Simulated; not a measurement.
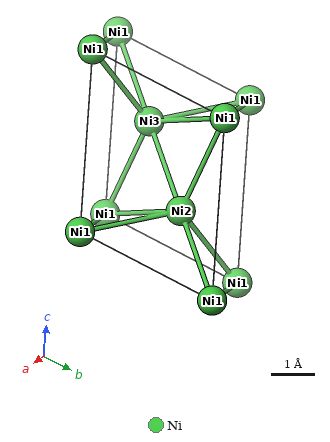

*The input geometry (ball-and-stick view of the reduced cell, seen slightly off an axis; atoms are numbered from 1 in the order of the input).*

Near neighbours in the crystal (not all of them lie inside the picture): Ni has 12 Ni at 2.52 Å.

## Ni: single-point calculation

- system: Ni (Fm-3m, 3 atoms in the cell)
- method: DFT, PBE, PAW, plane waves, scalar-relativistic

The structure derives from an entry of the Crystallography Open Database. It belongs to a series of runs on one base structure; here: parallel moments along z. Figures and captions count atoms from 1; the log counts them from 0 in places.

### Input
```yaml
crystal:
  lattice:
    - [1.781, 1.781, 3.562]
    - [3.562, 1.781, 1.781]
    - [3.562, 5.343, 1.781]
  atoms:
    - { symbol: Ni, position: [0.0, 0.0, 0.0], spin: 2.0, spin_axis: [0.0, 0.0, 2.0] }
    - { symbol: Ni, position: [0.3333333, 0.6666667, 0.6666667], spin: 2.0, spin_axis: [0.0, 0.0, 2.0] }
    - { symbol: Ni, position: [0.6666667, 0.3333333, 0.3333333], spin: 2.0, spin_axis: [0.0, 0.0, 2.0] }
hamiltonian:
  xc: pbe
  pseudopotentials: { kind: paw }
  noncollinear_xc: multicollinear
basis:
  ecutwfc: 420
kpoints:
  mp_grid: { grid: [6, 8, 5] }
scf:
  occupations: { method: gaussian, width: 0.1 }
  lower_state_search: "off"
  max_iter: 150
output:
  forces: true
  stress: true
  write_density: true
  write_potential: true
  elf: true
  volumetric_format: npy
magnetization:
  noncollinear: true
```

Command:
```bash
dft run input.yaml --threads 4 --pin off --max-ram 9216MiB --backend cpu --events-out ev --progress --plain --runs-dir out
```

### Log
```
Warning: crystal.symmetry: narrowed to the stabiliser of the k-point mesh — unitary ops 24 → 6, anti-unitary 24 → 6; excluded 36 operations that carry a point of the 6×8×5 mesh (shift [0, 0, 0]) off the mesh (the run samples exactly the mesh kpoints.mp_grid names, as under crystal.symmetry.detect: false, and its converged state has the mesh's symmetry, not the crystal's; ε∞, the Born charges and the force constants of a linear response (`dielectric:` by the response, `phonons.method: dfpt`) are averaged over those of the crystal's operations that the state keeps within a tolerance, where `mesh_tensors`, `unaveraged_element` or `gamma_mean_max_change_ev_ang2` stands beside them; a row that `dielectric.field_direction` solves alone is averaged likewise, with nothing beside; a Γ-centred mesh of equal divisions is mapped onto itself by every operation and keeps the whole group, as does a half-shifted one under kpoints.further_shifts: images)
Engine: dft, aarch64-unknown-linux-gnu
Pseudopotentials: kind: paw
Pseudopotential: Ni, paw, valence charge 18, recommended cutoff 420 eV (normal), Ni.paw
Functional definition: PBE
  parameter kappa = 0.804
  parameter beta = 0.06672455060314922
  exchange = pbe_x(kappa = kappa, mu = beta*pi^2/3)
  correlation = pbe_c(beta = beta)
Crystal: 3 atoms, lattice volume = 33.896 Å³
Basis set: ecut = 420 eV, 669 PW (Γ), exchange–correlation on 60×60×90 points (8 copies of the dense FFT grid, shifted against one another)
Bands: 66, of which v1, the nominal top of the filled ones, is band 54 counted from 1 (53 counted from 0)
Symmetry: 6 space group operations + 6 with time reversal
Moments: of one size on atoms that these operations exchange, one fixing the others by the rotation that the starting moments gave each, and all in one plane where the starting moments lie in one or along one axis (crystal.symmetry.detect: false holds none)
k-points: 122 of 240
Non-local potential: Ni, projectors of the file, l = 0: 3, l = 1: 2, l = 2: 3, l = 3: 1
PAW form: soft (Blöchl's): semilocal exchange-correlation on the pseudo side does not see the compensation charge
PAW one-centre angular grid: Ni, 590 points (default); XC on 64 Gauss nodes
Initial density: superposition of atomic densities (chi_scale 0.1, normalization cell)
Starting moments: Σ|m| = 6 μB on 3 of 3 sites
Initial wavefunctions: pseudopotential atomic-orbital guess
Functional: x = pbe(κ = 0.804, μ = 0.2195149727645171), c = pbe(β = 0.06672455060314922)
iter 1 solved again at ethr=1.37e-4 eV; its pass at ethr=3.10e-3 eV (dr2=7.40e-2 eV) is discarded
SCF iter   1: F=—  HF=-17518.228822 eV  |F-HF|=—  |Δ(HF+E_count)|=         —  Δρ=2.30e-1  dr2=7.34e-2  dr2_m=4.11e0  ethr=1.37e-4  |M|=2.80e0 ∫|m|=3.03e0 μB  |m|>n=0.0e0 m-floor=0.0e0 τ_xc=0.0e0  β_m=0.30  ⟨swp⟩=2.0  Hψ=33094  notcnv=0
preconditioner: auto → Kerker (q_TF=auto, 2.948 Å⁻¹)  [metal: Δε(μ)=0.006 eV  Ē_g=8.194 eV  σ=0.100 eV  W_gap=0.03  n_scr=10 (ndim 8)  ℏωp=34.9 eV  f_vac=0.000  D(μ)=4.76/eV (n_scr^D=78)]
spin=Noncollinear: Kerker preconditioning applied to the charge; magnetization (m_x, m_y, m_z) channels mix plain (no charge-response kernel on spin).
SCF iter   2: F=—  HF=-17518.623666 eV  |F-HF|=—  |Δ(HF+E_count)|=   3.95e-1  Δρ=1.79e-1  dr2=4.71e-2  dr2_m=2.48e0  ethr=1.36e-4  |M|=2.61e0 ∫|m|=2.90e0 μB  |m|>n=0.0e0 m-floor=0.0e0 τ_xc=0.0e0  β_m=0.30  ⟨swp⟩=2.0  Hψ=12212  notcnv=0
SCF iter   3: F=—  HF=-17518.847578 eV  |F-HF|=—  |Δ(HF+E_count)|=   2.24e-1  Δρ=1.40e-1  dr2=6.84e-3  dr2_m=1.52e0  ethr=8.72e-5  |M|=2.46e0 ∫|m|=2.78e0 μB  |m|>n=0.0e0 m-floor=0.0e0 τ_xc=0.0e0  β_m=0.30  ⟨swp⟩=2.3  Hψ=16172  notcnv=0  defer=486
SCF iter   4: F=—  HF=-17518.975131 eV  |F-HF|=—  |Δ(HF+E_count)|=   1.28e-1  Δρ=1.07e-1  dr2=1.46e-2  dr2_m=8.86e-1  ethr=1.27e-5  |M|=2.38e0 ∫|m|=2.70e0 μB  |m|>n=0.0e0 m-floor=0.0e0 τ_xc=0.0e0  β_m=0.30  ⟨swp⟩=2.0  Hψ=14766  notcnv=0  defer=486
SCF iter   5: F=—  HF=-17519.044437 eV  |F-HF|=—  |Δ(HF+E_count)|=   6.93e-2  Δρ=8.23e-2  dr2=1.05e-2  dr2_m=5.26e-1  ethr=1.27e-5  |M|=2.32e0 ∫|m|=2.64e0 μB  |m|>n=0.0e0 m-floor=0.0e0 τ_xc=0.0e0  β_m=0.30  ⟨swp⟩=2.5  Hψ=11997  notcnv=0  defer=486
SCF iter   6: F=—  HF=-17519.082571 eV  |F-HF|=—  |Δ(HF+E_count)|=   3.81e-2  Δρ=6.42e-2  dr2=1.47e-4  dr2_m=3.21e-1  ethr=1.27e-5  |M|=2.26e0 ∫|m|=2.59e0 μB  |m|>n=0.0e0 m-floor=0.0e0 τ_xc=0.0e0  β_m=0.30  ⟨swp⟩=2.0  Hψ=12005  notcnv=0  defer=484
SCF iter   7: F=—  HF=-17519.106699 eV  |F-HF|=—  |Δ(HF+E_count)|=   2.41e-2  Δρ=5.14e-2  dr2=6.62e-4  dr2_m=2.05e-1  ethr=2.73e-7  |M|=2.20e0 ∫|m|=2.53e0 μB  |m|>n=0.0e0 m-floor=0.0e0 τ_xc=0.0e0  β_m=0.30  ⟨swp⟩=2.5  Hψ=14432  notcnv=0  defer=484
Mixer restart at iter 7: flushing history
spin-set hold released at iteration 7 (site moments contracting): the magnetisation degrees of freedom join the quasi-Newton model from the next iteration; the mixer history was flushed
SCF iter   8: F=—  HF=-17519.121329 eV  |F-HF|=—  |Δ(HF+E_count)|=   1.46e-2  Δρ=4.22e-2  dr2=6.03e-5  dr2_m=1.38e-1  ethr=2.73e-7  |M|=2.14e0 ∫|m|=2.48e0 μB  |m|>n=0.0e0 m-floor=0.0e0 τ_xc=0.0e0  β_m=0.48  ⟨swp⟩=2.0  Hψ=14193  notcnv=0  defer=484
SCF iter   9: F=—  HF=-17519.146777 eV  |F-HF|=—  |Δ(HF+E_count)|=   2.54e-2  Δρ=9.56e-3  dr2=1.19e-3  dr2_m=7.09e-3  ethr=1.12e-7  |M|=1.99e0 ∫|m|=2.31e0 μB  |m|>n=0.0e0 m-floor=0.0e0 τ_xc=0.0e0  β_m=0.57  ⟨swp⟩=3.0  Hψ=20288  notcnv=0  defer=484
SCF iter  10: F=—  HF=-17519.147621 eV  |F-HF|=—  |Δ(HF+E_count)|=   8.44e-4  Δρ=2.24e-3  dr2=9.63e-4  dr2_m=1.47e-4  ethr=1.12e-7  |M|=1.94e0 ∫|m|=2.25e0 μB  |m|>n=0.0e0 m-floor=0.0e0 τ_xc=0.0e0  β_m=0.58  ⟨swp⟩=3.0  Hψ=18723  notcnv=0  defer=497
SCF iter  11: F=—  HF=-17519.147636 eV  |F-HF|=—  |Δ(HF+E_count)|=   1.47e-5  Δρ=9.43e-4  dr2=2.54e-5  dr2_m=6.91e-5  ethr=1.12e-7  |M|=1.95e0 ∫|m|=2.25e0 μB  |m|>n=0.0e0 m-floor=0.0e0 τ_xc=0.0e0  β_m=0.79  ⟨swp⟩=2.3  Hψ=14367  notcnv=0  defer=497
SCF iter  12: F=—  HF=-17519.147732 eV  |F-HF|=—  |Δ(HF+E_count)|=   9.63e-5  Δρ=2.39e-4  dr2=5.17e-6  dr2_m=4.43e-6  ethr=4.70e-8  |M|=1.95e0 ∫|m|=2.24e0 μB  |m|>n=0.0e0 m-floor=0.0e0 τ_xc=0.0e0  β_m=0.88  ⟨swp⟩=2.1  Hψ=11613  notcnv=0  defer=497
SCF iter  13: F=—  HF=-17519.147738 eV  |F-HF|=—  |Δ(HF+E_count)|=   5.47e-6  Δρ=1.18e-4  dr2=2.23e-6  dr2_m=2.64e-7  ethr=9.57e-9  |M|=1.95e0 ∫|m|=2.24e0 μB  |m|>n=0.0e0 m-floor=0.0e0 τ_xc=0.0e0  β_m=0.94  ⟨swp⟩=2.0  Hψ=11113  notcnv=0  defer=497
SCF iter  14: F=—  HF=-17519.147738 eV  |F-HF|=—  |Δ(HF+E_count)|=   4.75e-8  Δρ=3.35e-5  dr2=1.65e-7  dr2_m=2.42e-8  ethr=4.13e-9  |M|=1.95e0 ∫|m|=2.24e0 μB  |m|>n=0.0e0 m-floor=0.0e0 τ_xc=0.0e0  β_m=0.97  ⟨swp⟩=2.0  Hψ=11120  notcnv=0  defer=497
iter 15 met the thresholds in force, and the SCF goes on: an eigenvalue changes by 0.67 meV, over its tolerance of 0.50 meV (output.eigenvalues, Limitations)
SCF iter  15: F=-17519.147738 eV  HF=-17519.147738 eV  |F-HF|=4.02e-8  |Δ(HF+E_count)|=   1.37e-8  Δρ=1.67e-5  dr2=4.66e-8  dr2_m=4.45e-9  ethr=1.85e-10  |M|=1.95e0 ∫|m|=2.24e0 μB  |m|>n=0.0e0 m-floor=0.0e0 τ_xc=0.0e0  β_m=0.99  ⟨swp⟩=11.5  Hψ=47923  notcnv=0
SCF iter  16: F=-17519.147738 eV  HF=-17519.147738 eV  |F-HF|=3.64e-11  |Δ(HF+E_count)|=   7.39e-9  Δρ=2.39e-6  dr2=6.18e-10  dr2_m=2.31e-10  ethr=8.62e-11  |M|=1.95e0 ∫|m|=2.24e0 μB  |m|>n=0.0e0 m-floor=0.0e0 τ_xc=0.0e0  ⟨swp⟩=5.9  Hψ=46001  notcnv=0
SCF 1 converged in 16 iterations: F = -17519.147738 eV  dr2 = 6.18e-10
  greatest PAW one-centre occupation: 1.000 electrons in one spin orbital (limit 2), on the Ni atom at site 2 (counted from 0), in its partial waves of l = 1
```

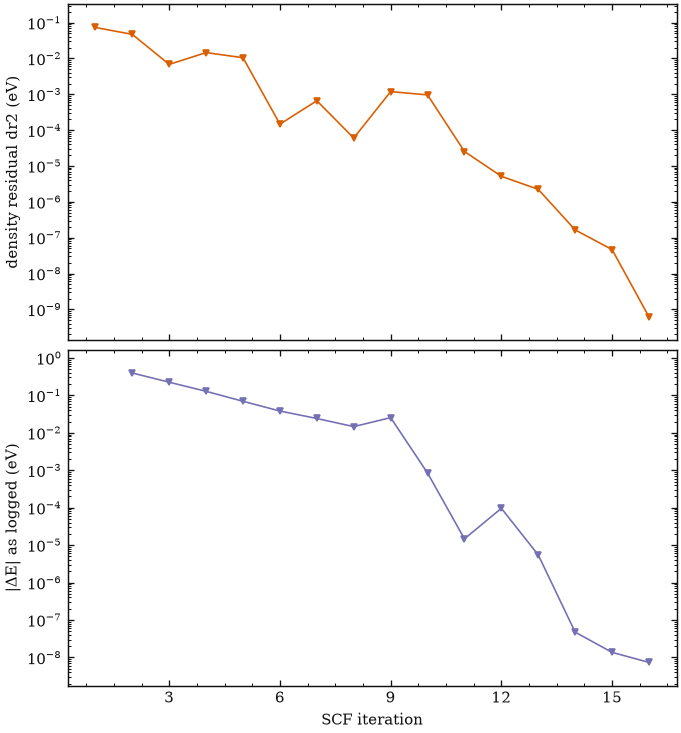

*Convergence of the self-consistent field: density residual dr2 and size of the energy change against the SCF iteration.*

The residual falls unevenly and jumps up by a factor of two or more 3 times on the way down.

```
SCF converged after 16 iterations
Stability not checked: this state was not tested for a lower state beside it, because this non-collinear magnet's GGA is evaluated by the locally collinear projection, under which the energy is not smooth in the magnetisation (locally_collinear_gga; see scf.lower_state_search)
an eigenvalue changed by more than its tolerance at an iteration that met the thresholds in force, so the SCF went on 1 time: the last check found none over its tolerance
Magnetization: |M| = 1.9450 μB,  M = (+0.0000, +0.0000, +1.9450) μB
Absolute magnetization: 2.2397 μB (∫|m|, with the PAW one-centre terms)
Moment direction: held on its axis by an average over the rotations of spin about it
  site 0: m = (+0.0000, +0.0000, +0.6894) μB, |m| = 0.6894 μB  (R = 1.04 Å)
  site 1: m = (+0.0000, +0.0000, +0.6894) μB, |m| = 0.6894 μB  (R = 1.04 Å)
  site 2: m = (+0.0000, +0.0000, +0.6894) μB, |m| = 0.6894 μB  (R = 1.04 Å)
Free energy (F): -17519.147738 eV
Harris-Foulkes:  -17519.147738 eV  (|F-HF|=3.64e-11)
Internal energy: -17519.120606 eV  (E = F + TS)
E sigma→0 (E₀):  -17519.134172 eV
Entropy (-TS):   -0.027132 eV (-9.044 meV/atom)
Fermi energy:    17.344984 eV
--- Per-component energies (eV) ---
  E_band       = -894.332054
  E_kinetic    = 844.118585
  E_local      = -10497.285266  (includes V_loc(G=0)·N_el)
  E_nonlocal   = 1907.772563
  E_hartree    = 4377.339871
  E_xc         = -253.258969
  E_vxc        = -326.495629  (∫ρ·V_xc dr)
  E_paw        = -4889.973546  (= ΣΔE_a)
  E_vpaw       = -1577.125892  (= ΣTr[D̂ρ^β])
  E_aug_tail   = 0.001299  (compensation charges beyond the density's cutoff)
  E_ewald      = -9007.835143
  E_smearing   = -0.027132  (= −TS)
  E_closure    = -0.000000  (closes the sum)
  Σ components = -17519.147738   (vs F -17519.147738, Δ=0.00e0)
--- Forces (eV/Å), atoms counted from 1 ---
  atom   1  Ni     0.00000000     0.00000000     0.00000000
  atom   2  Ni     0.00000000     0.00000000     0.00000000
  atom   3  Ni     0.00000000     0.00000000     0.00000000
  max |Σ_I F_I| component: 6.73e-29 eV/Å
--- Stress (GPa, compression-positive) ---
       -6.708243       0.001249      -0.075605
        0.001249      -6.588779      -0.119926
       -0.075606      -0.119926      -6.802812
  P = ⅓ Tr σ = -6.6999 GPa (-66.999 kbar)
--- Band table (eV; the first three rows and the last of 122) ---
  k-point 0: bands = ["-86.2865", "-86.2514", "-86.2514", "-85.4202", "-85.3839", "-85.3839", "-46.7015", "-46.7015", "-46.6776", "-46.6776", "-46.6030", "-46.6030", "-46.5737", "-46.5557", "-46.5488", "-45.8472", "-45.8472", "-45.8434", "-45.8434", "-45.7608", "-45.7608", "-45.7142", "-45.7117", "-45.7104", "8.4287", "8.4743", "13.7589", "13.7589", "14.0073", "14.0073", "14.3436", "14.3436", "14.3914", "14.3914", "14.7938", "14.7938", "14.9472", "14.9546", "14.9655", "15.4355", "15.4355", "15.7364", "15.7445", "15.7505", "15.9939", "15.9939", "16.0843", "16.0971", "16.4096", "16.4096", "16.5808", "16.5808", "16.6954", "16.7072", "17.2816", "17.2816", "21.8362", "21.8362", "22.1169", "22.1169", "24.5270", "24.5270", "24.7411", "24.7411", "27.4338", "27.4338"]
  k-point 1: bands = ["-86.2822", "-86.2546", "-86.2524", "-85.4157", "-85.3872", "-85.3850", "-46.7377", "-46.7074", "-46.6593", "-46.6243", "-46.6060", "-46.5928", "-46.5812", "-46.5726", "-46.5621", "-45.8822", "-45.8769", "-45.8008", "-45.7907", "-45.7639", "-45.7502", "-45.7400", "-45.7191", "-45.7162", "9.0427", "9.0870", "13.3480", "13.4697", "13.8468", "13.9355", "13.9638", "14.4481", "14.4632", "14.7792", "14.8949", "14.9570", "15.0064", "15.0909", "15.1070", "15.4919", "15.5449", "15.5638", "15.6407", "15.8569", "15.8901", "15.8957", "15.9436", "16.1162", "16.1435", "16.5216", "16.5224", "16.5478", "16.7286", "16.7533", "17.3370", "17.5316", "19.9123", "20.2384", "20.3869", "20.7100", "23.4425", "23.7786", "24.6405", "24.8651", "30.3107", "30.4309"]
  k-point 2: bands = ["-86.2715", "-86.2598", "-86.2578", "-85.4047", "-85.3926", "-85.3906", "-46.7593", "-46.6903", "-46.6352", "-46.6221", "-46.5971", "-46.5943", "-46.5861", "-46.5817", "-46.5794", "-45.9047", "-45.8591", "-45.8017", "-45.7620", "-45.7548", "-45.7483", "-45.7414", "-45.7368", "-45.7331", "10.7442", "10.7685", "12.6987", "12.7176", "12.8456", "13.1728", "14.0990", "14.3875", "14.7117", "14.9218", "14.9561", "15.0551", "15.1006", "15.2249", "15.3948", "15.5331", "15.5736", "15.6296", "15.6848", "15.9080", "15.9456", "16.0261", "16.1595", "16.3412", "16.3641", "16.4155", "16.6416", "16.6793", "16.6937", "17.0189", "17.2202", "17.4329", "17.4773", "17.8307", "17.8393", "18.1937", "22.7287", "23.1643", "28.3539", "28.5225", "33.0765", "33.1939"]
  k-point 121: bands = ["-86.2721", "-86.2672", "-86.2500", "-85.4053", "-85.4002", "-85.3825", "-46.7375", "-46.6689", "-46.6584", "-46.6304", "-46.6248", "-46.6071", "-46.5798", "-46.5705", "-46.5656", "-45.8930", "-45.8308", "-45.8033", "-45.7861", "-45.7832", "-45.7527", "-45.7408", "-45.7272", "-45.7224", "10.6829", "10.7045", "11.5787", "11.5935", "12.8684", "13.2151", "13.3235", "13.9712", "14.4511", "14.5259", "15.0748", "15.1287", "15.1722", "15.2398", "15.3186", "15.3879", "15.7359", "15.8603", "15.8764", "15.8907", "16.0545", "16.0844", "16.4180", "16.5188", "16.5930", "16.6882", "16.7270", "16.7784", "16.7795", "17.1131", "17.3685", "17.4928", "17.5514", "17.6604", "19.0964", "19.1375", "27.0507", "27.2620", "30.4011", "30.5568", "31.5812", "31.6030"]
```

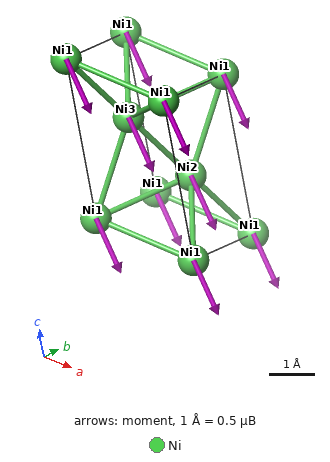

*Magnetic moments of the sites as pink arrows (ball-and-stick view of the reduced cell, seen slightly off an axis; atoms are numbered from 1 in the order of the input); small moments hardly show.*

Site moments: all 3 Ni atoms (0.69 μB). They are counted near the atoms and needn't add up to the moment of the cell.

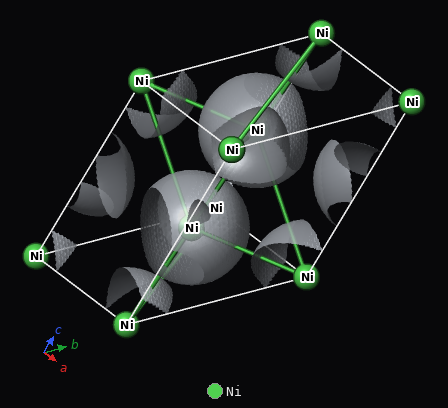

*Isosurface of the valence pseudo-density at 0.5 e/Å³ (grey), seen slightly off an axis. Sticks mark near contacts. The outline is the calculation cell.*

At this value the density breaks into separate islands; it holds about 85 % of the electrons treated as valence (semicore included). It is pinched off along the Ni–Ni (2.52 Å) contacts. On the grid the lowest density along these lines, outside the cores, is 0.31 e/Å³ (Ni–Ni, 2.52 Å). Core electrons are frozen (PAW), so the fields are smoothed inside the atomic spheres.

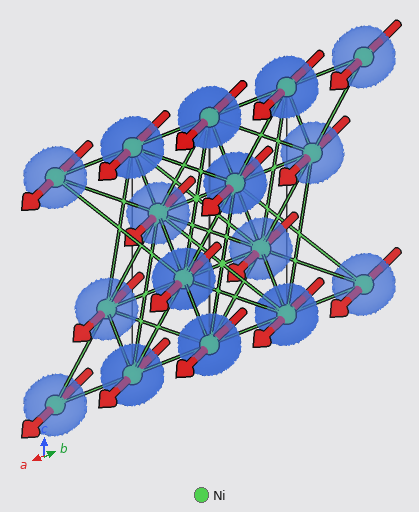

*Isosurface of the size of the magnetisation density at 0.4 e/Å³ (blue), with the spin moments of the magnetic sites as arrows; seen along [110]. The outline is the calculation cell.*

Spin moments: Ni 0.7 μB.

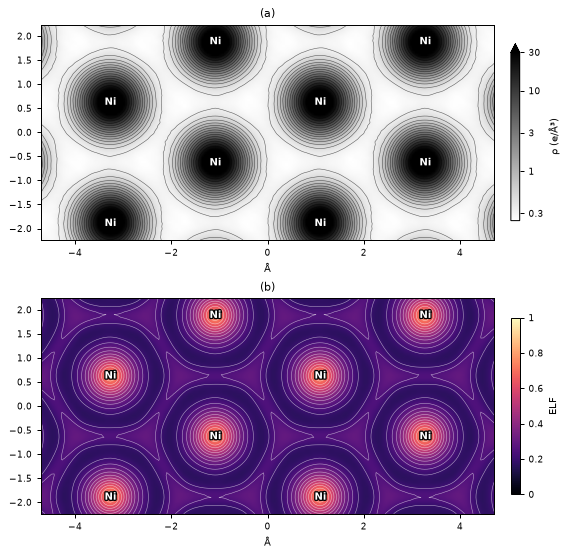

*(a) valence charge density (pseudo); (b) electron localisation function on the (101) plane of the calculation cell.*

The plane passes through Ni nuclei. Ni–Ni (2.52 Å): ρ at the midpoint is about 0.31 e/Å³; the ELF is about 0.25 at the midpoint; no shared electron pair. Away from the nuclei the density in this plane falls to 0.24 e/Å³ at its lowest. The strong features right at Ni lie inside the PAW spheres (semicore, d or f shells) and say nothing about bonding.

### Summary

| quantity | value |
| --- | --- |
| outcome | converged |
| space group (tolerance 0.01 Å) | Fm-3m (225) |
| electrons treated | 54 |
| free energy | −17519.1477 eV |
| Fermi energy | 17.345 eV |
| net moment of the cell | 1.95 μB |
| integrated absolute moment | 2.24 μB |
| pressure | −6.70 GPa |
| largest force (length of the vector) | under 0.001 eV/Å |
| hardware | 4 threads of Arm Neoverse V1, 24 GiB of memory available, shared host |
| wall time | 45 s (CPU time 2.9 min) |
| peak memory | 0.78 GiB |

Warnings of the run: the k-point mesh lowers the symmetry that the run can use. The cell is under a tension of 6.7 GPa at this level, so it is not at its equilibrium volume.
